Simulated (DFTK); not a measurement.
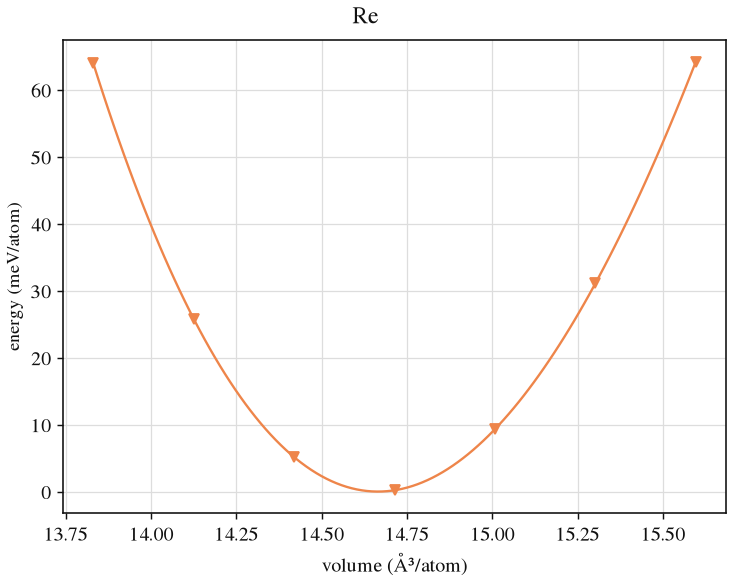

Plotted: energy against volume for Re, space group P6_3/mmc (No. 194).

The given structure:
```xyz
2
Lattice="2.7608 0.0000 0.0000 -1.3804 2.3909 0.0000 0.0000 0.0000 4.4582" Properties=species:S:1:pos:R:3 pbc="T T T"
Re    1.3804    0.7970    3.3436
Re    0.0000    1.5939    1.1145
```

Computed with DFTK 0.8.2: plane-wave DFT, no spin polarisation; energies at scaled volumes of the given cell, shape and fractions fixed, counted from the fit's minimum, third-order Birch-Murnaghan fit. Level: LDA.

k mesh 9×9×5; occupations Fermi–Dirac; smearing width 0.05 eV; potentials cp2k.nc.sr.lda.v0_1.largecore.gth; wave cutoff 653.1 eV.

From this curve and the settings, what does the calculation give for the pressure at the same points?

The pressure falls from 25.68 GPa at volume 13.83 Å³/atom to −21.06 GPa at 15.60 Å³/atom, and changes sign near 14.66 Å³/atom.

```
volume (Å³/atom)  pressure (GPa)
           13.83           25.68
           14.13           15.64
           14.42            6.63
           14.71           -1.46
           15.01           -8.72
           15.30          -15.23
           15.60          -21.06
```

Limits of the calculation: shape and atomic fractions are frozen while scaling, which makes layered, chain and framework solids too stiff.

Time and hardware: the LDA equation of state behind this (2 atoms in its input) needed 2.5 min of wall time on one thread of AMD EPYC 9R14 (Zen 4). Command: `julia --threads=1 run.jl`. The host was shared, so the time is rough.
